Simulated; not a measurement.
# NbC (Niobocarbide, Fm-3m): a volume series of phonon spectra, part 3 of 4

Wanted: mode Grüneisen parameters of NbC (Niobocarbide) and a free-energy fit over volumes.

DFT LDA, scalar-relativistic, plane waves, PAW; PAW set soft_1.

So far, highest frequency (cm⁻¹): step 6 (lattice dynamics at this volume, V/V0 1) 665.

### Step 7. Single point at a scaled cell, V/V0 1.015

Symmetry fixes every atom, so a single point at the scaled cell gives the energy and pressure of this member.

The cell differs from the one that the last finished run ended in (a 3.130 → 3.146 Å, b 3.130 → 3.146 Å, c 3.130 → 3.146 Å).

input.yaml reads:

```yaml
crystal:
  lattice:
    - [0.0, 2.2244574914, 2.2244574914]
    - [2.2244574914, 0.0, 2.2244574914]
    - [2.2244574914, 2.2244574914, 0.0]
  atoms:
    - { symbol: Nb, position: [0.0, 0.0, 0.0] }
    - { symbol: C, position: [0.5, 0.5, 0.5] }
kpoints:
  mp_grid: { grid: [16, 16, 16] }
hamiltonian:
  xc: lda
  pseudopotentials: { kind: paw, paw: { folder: soft_1 }, xc_functional: pbe }
scf:
  occupations: { method: methfessel_paxton, width: 0.2 }
  lower_state_search: "off"
output:
  forces: true
  stress: true
  eigenvalues: true
```

Launch:

```bash
dft run input.yaml --threads 8 --pin off --max-ram 16384MiB --backend cpu --events-out ev --progress --plain --runs-dir out
```

Numbers of over 12 decimals in the logs are rounded to 6 here.

Log:

```text
[...]
Crystal: 2 atoms, lattice volume = 22.014 Å³
Basis set: ecut = 420 eV, 411 PW (Γ)
Bands: 13, of which v1, the nominal top of the filled ones, is band 9 counted from 1 (8 counted from 0)
Symmetry: 48 space group operations
[...]
k-points: 145 of 4096
[...]
SCF iter   1: F=—  HF=-4689.113205 eV  |F-HF|=—  |Δ(HF+E_count)|=         —  Δρ=1.66e-1  dr2=8.74e0  ethr=3.10e-3  ⟨swp⟩=5.0  Hψ=9036  notcnv=0
[...]
SCF iter   7: F=-4686.861893 eV  HF=-4686.861893 eV  |F-HF|=1.93e-10  |Δ(HF+E_count)|=   2.10e-8  S|Δr|=    0.00e0  Δρ=4.23e-6  dr2=1.70e-9  ethr=5.88e-10  ⟨swp⟩=7.9  Hψ=11084  notcnv=0
SCF 1 converged in 7 iterations: F = -4686.861893 eV  dr2 = 1.70e-9
[...]
SCF converged after 7 iterations
[...]
Free energy (F): -4686.861893 eV
[...]
Internal energy: -4686.861694 eV  (E = F + TS)
E sigma→0 (E₀):  -4686.861844 eV
Entropy (-TS):   -0.000199 eV (-0.099 meV/atom)
Fermi energy:    18.802117 eV
[...]
--- Stress (GPa, compression-positive) ---
       -4.804124      -0.000000       0.000000
       -0.000000      -4.804124      -0.000000
        0.000000      -0.000000      -4.804124
  P = ⅓ Tr σ = -4.8041 GPa (-48.041 kbar)
--- Band table (eV; the first three rows and the last of 145) ---
  k-point 0: bands = [... 5 lower, 17.4629, 17.4629, 17.4629, 18.5969, 18.5969, 18.5969, 19.1837, 19.1837, ... 4 higher]
  k-point 1: bands = [... 5 lower, 17.0038, 17.3016, 17.3016, 18.0020, 18.0020, 18.8655, 20.1394, 20.1394, ... 4 higher]
  k-point 2: bands = [... 5 lower, 16.1213, 16.5148, 16.5148, 18.0703, 18.0703, 19.2502, 21.4451, 21.4451, ... 4 higher]
  k-point 144: bands = [... 5 lower, 14.1315, 14.4217, 14.4217, 20.3740, 20.3740, 22.1306, 24.1139, 24.4215, ... 4 higher]
```

Run time: 1.3 s. Hardware: 8 threads of Arm Neoverse V1, shared host; peak memory 0.34 GiB; 4.5 s of CPU time.

This step gave:

```yaml
pressure: -4.804 GPa
volume_per_atom: 11.01 Å³/atom
```

The run ends at a pressure of -4.80 GPa.

### Step 8. Lattice dynamics at this volume, V/V0 1.015

Phonons at this volume give one point of F(V, T); meshes stay fixed along the series.

Changes to input.yaml since step 7:

```diff
@@ -17,4 +17,11 @@
 output:
-  forces: true
-  stress: true
   eigenvalues: true
+phonons:
+  method: dfpt
+  qmesh: [4, 4, 4]
+  temperatures: { t_max: 1000, t_step: 50 }
+  qpath:
+    path:
+      - [[0.0, 0.0, 0.0], [0.5, 0.0, 0.5], [0.625, 0.25, 0.625]]
+      - [[0.375, 0.375, 0.75], [0.0, 0.0, 0.0], [0.5, 0.5, 0.5], [0.5, 0.25, 0.75], [0.5, 0.0, 0.5]]
+    npoints: 10
```

Log:

```text
[...]
Crystal: 2 atoms, lattice volume = 22.014 Å³
Basis set: ecut = 420 eV, 411 PW (Γ), exchange–correlation on 48×48×48 points (8 copies of the dense FFT grid, shifted against one another)
Bands: 13, of which v1, the nominal top of the filled ones, is band 9 counted from 1 (8 counted from 0)
Symmetry: 48 space group operations
k-points: 145 of 4096
[...]
k-point 144: bands = [... 5 lower, 14.1315, 14.4217, 14.4217, 20.3741, 20.3741, 22.1307, 24.1140, 24.4215, ... 4 higher]
[...]
ASR residual: 8.781e-5 → 0.000e0 eV/Å²; symmetrization residual: 1.187e-6 eV/Å²
  ASR residual per site (eV/Å²): 8.78e-5 1.83e-5
  Γ frequencies (cm⁻¹): 0.00 0.00 0.00 538.60 538.60 538.60
--- Phonons (arbitrary-q DFPT): 8 irreducible q on the 4×4×4 mesh ---
[...]
interpolated dispersion: 62 rows × 6 modes
[...]
[key lines of the parts left out:]
SCF converged after 9 iterations
Free energy (F): -4686.861894 eV
Fermi energy:    18.802131 eV
```

It took 2.3 min on 8 threads; peak memory 3.2 GiB.

No LO-TO term. The phonon branches at the labelled points (cm⁻¹):

| point | branch 1 | branch 2 | branch 3 | branch 4 | branch 5 | branch 6 |
| --- | --- | --- | --- | --- | --- | --- |
| Γ | 0 | 0 | 0 | 539 | 539 | 539 |
| X | 207 | 207 | 240 | 555 | 555 | 592 |
| U | 187 | 226 | 232 | 559 | 572 | 592 |
| jump to K | 187 | 226 | 232 | 559 | 572 | 592 |
| Γ | 0 | 0 | 0 | 539 | 539 | 539 |
| L | 107 | 107 | 148 | 592 | 592 | 652 |
| W | 186 | 226 | 226 | 550 | 550 | 601 |
| X | 207 | 207 | 240 | 555 | 555 | 592 |

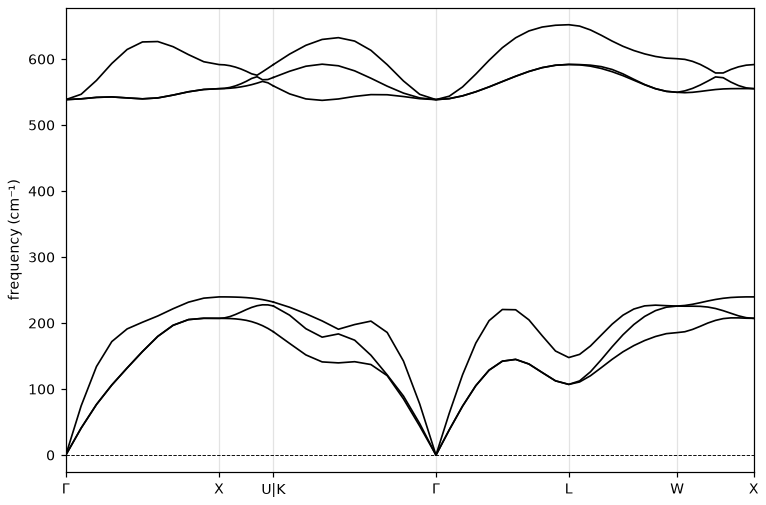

Phonon branches along the path.

No mode is imaginary beyond numerical noise at the solved wavevectors. The highest zone-centre mode (no LO–TO term) moved by -2.9 % for a volume change of +1.5 %.

### Step 9. A cell at another volume, V/V0 0.985

Symmetry fixes every atom, so a single point at the scaled cell gives the energy and pressure of this member.

The cell differs from the one that the last finished run ended in (a 3.146 → 3.115 Å, b 3.146 → 3.115 Å, c 3.146 → 3.115 Å).

input.yaml, the sections that differ from step 8:

```yaml
crystal:
  lattice:
    - [0.0, 2.2023221176, 2.2023221176]
    - [2.2023221176, 0.0, 2.2023221176]
    - [2.2023221176, 2.2023221176, 0.0]
  atoms:
    - { symbol: Nb, position: [0.0, 0.0, 0.0] }
    - { symbol: C, position: [0.5, 0.5, 0.5] }
output:
  forces: true
  stress: true
  eigenvalues: true
# kpoints, hamiltonian, scf: as in step 8
# phonons: removed
```

Log:

```text
[...]
Crystal: 2 atoms, lattice volume = 21.364 Å³
Basis set: ecut = 420 eV, 411 PW (Γ)
Bands: 13, of which v1, the nominal top of the filled ones, is band 9 counted from 1 (8 counted from 0)
Symmetry: 48 space group operations
[...]
k-points: 145 of 4096
[...]
k-point 0: bands = [... 5 lower, 18.0519, 18.0519, 18.0519, 19.2143, 19.2143, 19.2143, 19.8539, 19.8539, ... 4 higher]
  k-point 1: bands = [... 5 lower, 17.5808, 17.8877, 17.8877, 18.6121, 18.6121, 19.4957, 20.8280, 20.8280, ... 4 higher]
  k-point 2: bands = [... 5 lower, 16.6808, 17.0805, 17.0805, 18.6834, 18.6834, 19.8983, 22.1755, 22.1755, ... 4 higher]
  k-point 144: bands = [... 5 lower, 14.6498, 14.9920, 14.9920, 21.0757, 21.0757, 22.9406, 24.9964, 25.3721, ... 4 higher]
[key lines of the parts left out:]
SCF converged after 7 iterations
Free energy (F): -4686.861605 eV
Fermi energy:    19.445138 eV
P = ⅓ Tr σ = 5.2086 GPa (52.086 kbar)
```

It took 0.73 s on 8 threads; peak memory 0.34 GiB.

The run ends at a pressure of 5.21 GPa.

### Step 10. Phonons, V/V0 0.985

Phonons at this volume give one point of F(V, T); meshes stay fixed along the series.

Changes to input.yaml since step 9:

```diff
@@ -17,4 +17,11 @@
 output:
-  forces: true
-  stress: true
   eigenvalues: true
+phonons:
+  method: dfpt
+  qmesh: [4, 4, 4]
+  temperatures: { t_max: 1000, t_step: 50 }
+  qpath:
+    path:
+      - [[0.0, 0.0, 0.0], [0.5, 0.0, 0.5], [0.625, 0.25, 0.625]]
+      - [[0.375, 0.375, 0.75], [0.0, 0.0, 0.0], [0.5, 0.5, 0.5], [0.5, 0.25, 0.75], [0.5, 0.0, 0.5]]
+    npoints: 10
```

Log:

```text
[...]
Crystal: 2 atoms, lattice volume = 21.364 Å³
Basis set: ecut = 420 eV, 411 PW (Γ), exchange–correlation on 48×48×48 points (8 copies of the dense FFT grid, shifted against one another)
Bands: 13, of which v1, the nominal top of the filled ones, is band 9 counted from 1 (8 counted from 0)
Symmetry: 48 space group operations
k-points: 145 of 4096
[...]
k-point 144: bands = [... 5 lower, 14.6498, 14.9920, 14.9920, 21.0757, 21.0757, 22.9406, 24.9964, 25.3721, ... 4 higher]
[...]
ASR residual: 1.073e-4 → 0.000e0 eV/Å²; symmetrization residual: 1.145e-6 eV/Å²
  ASR residual per site (eV/Å²): 1.07e-4 6.59e-6
  Γ frequencies (cm⁻¹): 0.00 0.00 0.00 570.75 570.75 570.75
--- Phonons (arbitrary-q DFPT): 8 irreducible q on the 4×4×4 mesh ---
[...]
interpolated dispersion: 62 rows × 6 modes
[...]
[key lines of the parts left out:]
SCF converged after 9 iterations
Free energy (F): -4686.861605 eV
Fermi energy:    19.445143 eV
```

Wall time 2.2 min (8 threads); peak memory 3.2 GiB; 17 min of CPU time.

No mode is imaginary beyond numerical noise at the solved wavevectors. The highest zone-centre mode (no LO–TO term) moved by +2.9 % for a volume change of -1.5 %.

### Step 11. Single point at a scaled cell, V/V0 1.03

Symmetry fixes every atom, so a single point at the scaled cell gives the energy and pressure of this member.

input.yaml, the sections that differ from step 10:

```yaml
crystal:
  lattice:
    - [0.0, 2.235361869, 2.235361869]
    - [2.235361869, 0.0, 2.235361869]
    - [2.235361869, 2.235361869, 0.0]
  atoms:
    - { symbol: Nb, position: [0.0, 0.0, 0.0] }
    - { symbol: C, position: [0.5, 0.5, 0.5] }
output:
  forces: true
  stress: true
  eigenvalues: true
# kpoints, hamiltonian, scf: as in step 10
# phonons: removed
```

Log:

```text
[...]
Crystal: 2 atoms, lattice volume = 22.340 Å³
Basis set: ecut = 420 eV, 411 PW (Γ)
Bands: 13, of which v1, the nominal top of the filled ones, is band 9 counted from 1 (8 counted from 0)
Symmetry: 48 space group operations
[...]
k-points: 145 of 4096
[...]
k-point 0: bands = [... 5 lower, 17.1795, 17.1795, 17.1795, 18.3002, 18.3002, 18.3002, 18.8617, 18.8617, ... 4 higher]
  k-point 1: bands = [... 5 lower, 16.7264, 17.0197, 17.0197, 17.7085, 17.7085, 18.5625, 19.8085, 19.8085, ... 4 higher]
  k-point 2: bands = [... 5 lower, 15.8524, 16.2429, 16.2429, 17.7753, 17.7753, 18.9383, 21.0943, 21.0943, ... 4 higher]
  k-point 144: bands = [... 5 lower, 13.8829, 14.1496, 14.1496, 20.0370, 20.0370, 21.7421, 23.6911, 23.9663, ... 4 higher]
[key lines of the parts left out:]
SCF converged after 7 iterations
Free energy (F): -4686.847555 eV
Fermi energy:    18.493067 eV
P = ⅓ Tr σ = -9.2554 GPa (-92.554 kbar)
```

It took 0.75 s on 8 threads; peak memory 0.34 GiB.

The run ends at a pressure of -9.26 GPa.

### Step 12. Phonons, V/V0 1.03

The same q-mesh and k-mesh are kept at every volume, so that much of their error can cancel in the differences.

Changes to input.yaml since step 11:

```diff
@@ -17,4 +17,11 @@
 output:
-  forces: true
-  stress: true
   eigenvalues: true
+phonons:
+  method: dfpt
+  qmesh: [4, 4, 4]
+  temperatures: { t_max: 1000, t_step: 50 }
+  qpath:
+    path:
+      - [[0.0, 0.0, 0.0], [0.5, 0.0, 0.5], [0.625, 0.25, 0.625]]
+      - [[0.375, 0.375, 0.75], [0.0, 0.0, 0.0], [0.5, 0.5, 0.5], [0.5, 0.25, 0.75], [0.5, 0.0, 0.5]]
+    npoints: 10
```

Log:

```text
[...]
Crystal: 2 atoms, lattice volume = 22.340 Å³
Basis set: ecut = 420 eV, 411 PW (Γ), exchange–correlation on 48×48×48 points (8 copies of the dense FFT grid, shifted against one another)
Bands: 13, of which v1, the nominal top of the filled ones, is band 9 counted from 1 (8 counted from 0)
Symmetry: 48 space group operations
k-points: 145 of 4096
[...]
k-point 144: bands = [... 5 lower, 13.8829, 14.1496, 14.1496, 20.0370, 20.0370, 21.7422, 23.6911, 23.9663, ... 4 higher]
[...]
ASR residual: 9.362e-5 → 0.000e0 eV/Å²; symmetrization residual: 1.175e-6 eV/Å²
  ASR residual per site (eV/Å²): 9.36e-5 7.93e-6
  Γ frequencies (cm⁻¹): 0.00 0.00 0.00 522.85 522.85 522.85
--- Phonons (arbitrary-q DFPT): 8 irreducible q on the 4×4×4 mesh ---
[...]
interpolated dispersion: 62 rows × 6 modes
[...]
[key lines of the parts left out:]
SCF converged after 9 iterations
Free energy (F): -4686.847556 eV
Fermi energy:    18.493087 eV
```

Elapsed: 2.3 min, on 8 threads; peak memory 3.2 GiB; 17 min of CPU time.

No mode is imaginary beyond numerical noise at the solved wavevectors. The highest zone-centre mode (no LO–TO term) moved by -5.7 % for a volume change of +3.0 %.

### Step 13. Single point at a scaled cell, V/V0 0.97

Symmetry fixes every atom, so a single point at the scaled cell gives the energy and pressure of this member.

The cell differs from the one that the last finished run ended in (a 3.161 → 3.099 Å, b 3.161 → 3.099 Å, c 3.161 → 3.099 Å).

input.yaml, the sections that differ from step 12:

```yaml
crystal:
  lattice:
    - [0.0, 2.1910855847, 2.1910855847]
    - [2.1910855847, 0.0, 2.1910855847]
    - [2.1910855847, 2.1910855847, 0.0]
  atoms:
    - { symbol: Nb, position: [0.0, 0.0, 0.0] }
    - { symbol: C, position: [0.5, 0.5, 0.5] }
output:
  forces: true
  stress: true
  eigenvalues: true
# kpoints, hamiltonian, scf: as in step 12
# phonons: removed
```

Log:

```text
[...]
Crystal: 2 atoms, lattice volume = 21.038 Å³
Basis set: ecut = 420 eV, 411 PW (Γ)
Bands: 13, of which v1, the nominal top of the filled ones, is band 9 counted from 1 (8 counted from 0)
Symmetry: 48 space group operations
[...]
k-points: 145 of 4096
[...]
k-point 0: bands = [... 5 lower, 18.3581, 18.3581, 18.3581, 19.5357, 19.5357, 19.5357, 20.2028, 20.2028, ... 4 higher]
  k-point 1: bands = [... 5 lower, 17.8809, 18.1925, 18.1925, 18.9293, 18.9293, 19.8234, 21.1866, 21.1866, ... 4 higher]
  k-point 2: bands = [... 5 lower, 16.9721, 17.3749, 17.3749, 19.0021, 19.0021, 20.2351, 22.5558, 22.5558, ... 4 higher]
  k-point 144: bands = [... 5 lower, 14.9197, 15.2908, 15.2908, 21.4408, 21.4408, 23.3630, 25.4569, 25.8687, ... 4 higher]
[key lines of the parts left out:]
SCF converged after 7 iterations
Free energy (F): -4686.845375 eV
Fermi energy:    19.779824 eV
P = ⅓ Tr σ = 10.8302 GPa (108.302 kbar)
```

Elapsed: 0.74 s, on 8 threads; peak memory 0.33 GiB.

The run ends at a pressure of 10.83 GPa.

### Step 14. Phonons, V/V0 0.97

Phonons at this volume give one point of F(V, T); meshes stay fixed along the series.

Changes to input.yaml since step 13:

```diff
@@ -17,4 +17,11 @@
 output:
-  forces: true
-  stress: true
   eigenvalues: true
+phonons:
+  method: dfpt
+  qmesh: [4, 4, 4]
+  temperatures: { t_max: 1000, t_step: 50 }
+  qpath:
+    path:
+      - [[0.0, 0.0, 0.0], [0.5, 0.0, 0.5], [0.625, 0.25, 0.625]]
+      - [[0.375, 0.375, 0.75], [0.0, 0.0, 0.0], [0.5, 0.5, 0.5], [0.5, 0.25, 0.75], [0.5, 0.0, 0.5]]
+    npoints: 10
```

Log:

```text
[...]
Crystal: 2 atoms, lattice volume = 21.038 Å³
Basis set: ecut = 420 eV, 411 PW (Γ), exchange–correlation on 48×48×48 points (8 copies of the dense FFT grid, shifted against one another)
Bands: 13, of which v1, the nominal top of the filled ones, is band 9 counted from 1 (8 counted from 0)
Symmetry: 48 space group operations
k-points: 145 of 4096
[...]
k-point 144: bands = [... 5 lower, 14.9197, 15.2908, 15.2908, 21.4408, 21.4408, 23.3631, 25.4569, 25.8687, ... 4 higher]
[...]
ASR residual: 7.908e-5 → 0.000e0 eV/Å²; symmetrization residual: 8.048e-7 eV/Å²
  ASR residual per site (eV/Å²): 7.91e-5 2.42e-5
  Γ frequencies (cm⁻¹): 0.00 0.00 0.00 587.17 587.17 587.17
--- Phonons (arbitrary-q DFPT): 8 irreducible q on the 4×4×4 mesh ---
[...]
interpolated dispersion: 62 rows × 6 modes
[...]
[key lines of the parts left out:]
SCF converged after 9 iterations
Free energy (F): -4686.845375 eV
Fermi energy:    19.779827 eV
```

Elapsed: 2.2 min, on 8 threads; peak memory 3.1 GiB.

No mode is imaginary beyond numerical noise at the solved wavevectors. The highest zone-centre mode (no LO–TO term) moved by +5.9 % for a volume change of -3.0 %.

### Step 15. Single point at a scaled cell, V/V0 1.05

Symmetry fixes every atom, so a single point at the scaled cell gives the energy and pressure of this member.

The cell differs from the one that the last finished run ended in (a 3.099 → 3.182 Å, b 3.099 → 3.182 Å, c 3.099 → 3.182 Å).

input.yaml, the sections that differ from step 14:

```yaml
crystal:
  lattice:
    - [0.0, 2.2497375816, 2.2497375816]
    - [2.2497375816, 0.0, 2.2497375816]
    - [2.2497375816, 2.2497375816, 0.0]
  atoms:
    - { symbol: Nb, position: [0.0, 0.0, 0.0] }
    - { symbol: C, position: [0.5, 0.5, 0.5] }
output:
  forces: true
  stress: true
  eigenvalues: true
# kpoints, hamiltonian, scf: as in step 14
# phonons: removed
```

Log:

```text
[...]
Crystal: 2 atoms, lattice volume = 22.773 Å³
Basis set: ecut = 420 eV, 459 PW (Γ)
Bands: 13, of which v1, the nominal top of the filled ones, is band 9 counted from 1 (8 counted from 0)
Symmetry: 48 space group operations
[...]
k-points: 145 of 4096
[...]
k-point 0: bands = [... 5 lower, 16.8123, 16.8123, 16.8123, 17.9152, 17.9152, 17.9152, 18.4449, 18.4449, ... 4 higher]
  k-point 1: bands = [... 5 lower, 16.3672, 16.6545, 16.6545, 17.3283, 17.3283, 18.1702, 19.3804, 19.3804, ... 4 higher]
  k-point 2: bands = [... 5 lower, 15.5044, 15.8908, 15.8908, 17.3932, 17.3932, 18.5344, 20.6403, 20.6403, ... 4 higher]
  k-point 144: bands = [... 5 lower, 13.5616, 13.7993, 13.7993, 19.6010, 19.6010, 21.2402, 23.1452, 23.3790, ... 4 higher]
[key lines of the parts left out:]
SCF converged after 7 iterations
Free energy (F): -4686.815032 eV
Fermi energy:    18.093157 eV
P = ⅓ Tr σ = -14.6749 GPa (-146.749 kbar)
```

Elapsed: 0.73 s, on 8 threads; peak memory 0.34 GiB.

The run ends at a pressure of -14.67 GPa.

### Step 16. Phonons, V/V0 1.05

The same q-mesh and k-mesh are kept at every volume, so that much of their error can cancel in the differences.

Changes to input.yaml since step 15:

```diff
@@ -17,4 +17,11 @@
 output:
-  forces: true
-  stress: true
   eigenvalues: true
+phonons:
+  method: dfpt
+  qmesh: [4, 4, 4]
+  temperatures: { t_max: 1000, t_step: 50 }
+  qpath:
+    path:
+      - [[0.0, 0.0, 0.0], [0.5, 0.0, 0.5], [0.625, 0.25, 0.625]]
+      - [[0.375, 0.375, 0.75], [0.0, 0.0, 0.0], [0.5, 0.5, 0.5], [0.5, 0.25, 0.75], [0.5, 0.0, 0.5]]
+    npoints: 10
```

Log:

```text
[...]
Crystal: 2 atoms, lattice volume = 22.773 Å³
Basis set: ecut = 420 eV, 459 PW (Γ), exchange–correlation on 48×48×48 points (8 copies of the dense FFT grid, shifted against one another)
Bands: 13, of which v1, the nominal top of the filled ones, is band 9 counted from 1 (8 counted from 0)
Symmetry: 48 space group operations
k-points: 145 of 4096
[...]
k-point 144: bands = [... 5 lower, 13.5616, 13.7993, 13.7993, 19.6011, 19.6011, 21.2403, 23.1453, 23.3790, ... 4 higher]
[...]
ASR residual: 6.609e-5 → 0.000e0 eV/Å²; symmetrization residual: 1.232e-6 eV/Å²
  ASR residual per site (eV/Å²): 6.61e-5 1.20e-6
  Γ frequencies (cm⁻¹): 0.00 0.00 0.00 502.15 502.15 502.15
--- Phonons (arbitrary-q DFPT): 8 irreducible q on the 4×4×4 mesh ---
[...]
interpolated dispersion: 62 rows × 6 modes
[...]
[key lines of the parts left out:]
SCF converged after 9 iterations
Free energy (F): -4686.815032 eV
Fermi energy:    18.093190 eV
```

Wall time 2.3 min (8 threads); peak memory 3.3 GiB; 17 min of CPU time.

No LO-TO term. The phonon branches at the labelled points (cm⁻¹):

| point | branch 1 | branch 2 | branch 3 | branch 4 | branch 5 | branch 6 |
| --- | --- | --- | --- | --- | --- | --- |
| Γ | 0 | 0 | 0 | 502 | 502 | 502 |
| X | 198 | 198 | 222 | 522 | 522 | 562 |
| U | 172 | 212 | 218 | 529 | 541 | 561 |
| jump to K | 172 | 212 | 218 | 529 | 541 | 561 |
| Γ | 0 | 0 | 0 | 502 | 502 | 502 |
| L | 85 | 85 | 126 | 561 | 561 | 623 |
| W | 169 | 213 | 213 | 518 | 518 | 572 |
| X | 198 | 198 | 222 | 522 | 522 | 562 |

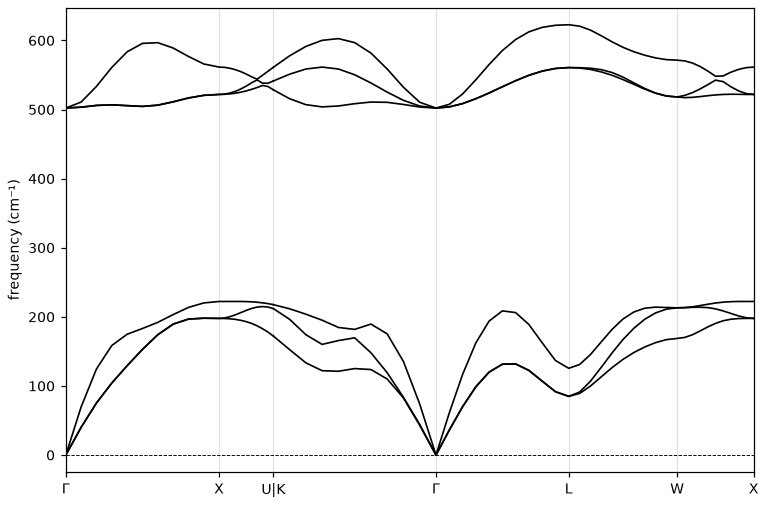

Phonon branches along the path.

No mode is imaginary beyond numerical noise at the solved wavevectors. The highest zone-centre mode (no LO–TO term) moved by -9.5 % for a volume change of +5.0 %.

(Continued in part 4 of 4.)

[Logs are printed without paths, hosts, clocks, repeated set-up lines and the standing remarks that a program may print on its own settings, such as how far it seeks lower states.]

[Hosts, paths, dates, database ids (printed as entryN), source tags and the programs' standing remarks are cut or masked in the printed files.]

[A step with changed settings may run another functional than the one named; its input shows which.]

[Of the runs on displaced cells, only some may be shown.]
